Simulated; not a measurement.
# Cs₂NaCrF₆: contact shifts fall as the crystal warms

Cs₂NaCrF₆, trigonal, space group R3̄m (No. 166). Each Cr ion has spin 3/2; the little of its spin density that sits at the other nuclei shifts their NMR lines. That density was computed with PBEsol (U = 2.5 eV on Cr), relaxed atoms and all moments parallel, and scaled down to the polarisation that a field gives above the ordering temperature, as S(S + 1)/(T − θ), with θ set to zero, which leaves the size of the shifts rough.

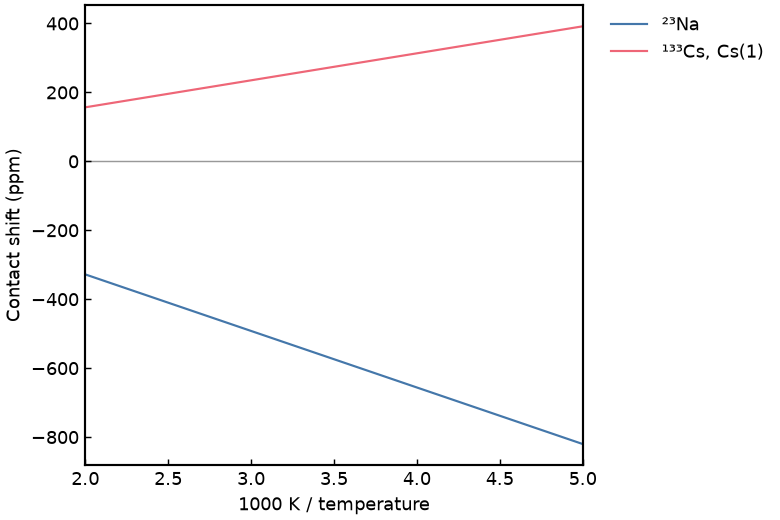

Of the nuclei drawn, Na shifts most, from −746 ppm at 220 K to −342 ppm at 480 K. Against 1/T the curves are straight lines through the origin, as θ = 0 makes them obey Curie's law; couplings between the moments would shift them. F is not drawn. Where the shift is negative, as on Na, the spin density at the nucleus points against the moments. Ordinary chemical shifts hardly change with temperature, so such a plot tells the two apart. Orbital shifts and those from an anisotropic g aren't included.

The run (SCF and fields at the nuclei, PBEsol+U, spin-polarised, Cs2NaCrF6, 20 atoms, k-mesh 4×4×4, cutoff 420 eV) took 35 s on 4 threads of Arm Neoverse V1, shared host.
